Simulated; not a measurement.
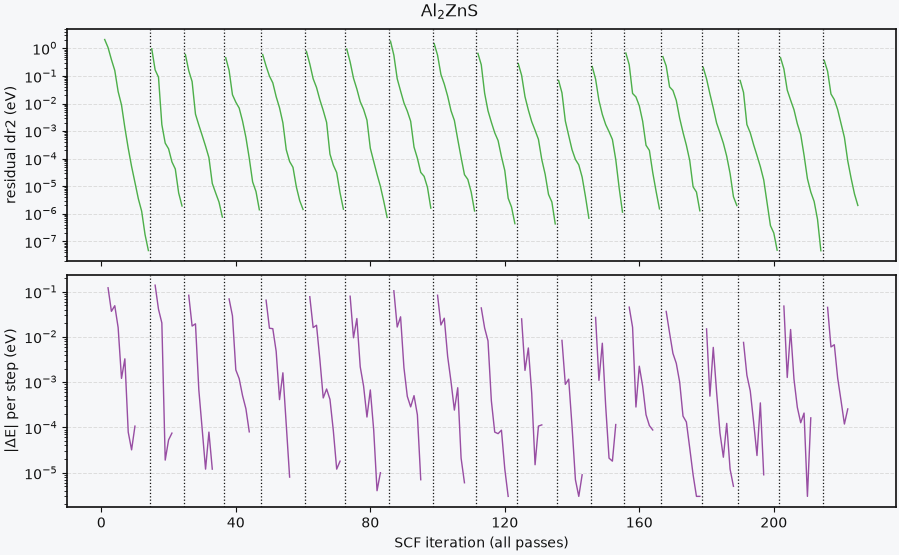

The plot shows the SCF iterations of a calculation: density residual dr2, step-to-step change of the Harris–Foulkes energy. Each stretch between dotted lines is the SCF of one geometry step of a relaxation. Energy differences below 3 × 10⁻⁶ eV aren't drawn. The starting density is a sum of atomic densities corrected by a trained network.

Al₂ZnS (interface cell, 20 atoms in the cell); DFT PBE, scalar-relativistic, plane waves, PAW; cutoff 420 eV, 9×7×2 k-mesh, Gaussian smearing of 0.1 eV.

### Was self-consistency reached?

It was still iterating, at step 225, when the time limit ended it. There are 19 passes, of 10 to 14 iterations. In pass 19, the residual is still falling at the last step (down to 2 × 10⁻⁶).

Cost: the PBE cell relaxation behind this (20 atoms in its input) was stopped at its time limit after 33 min of wall time on 4 threads of Arm Neoverse V1, with a peak memory of 1.7 GiB. The host was shared with other jobs. The program was a development build.
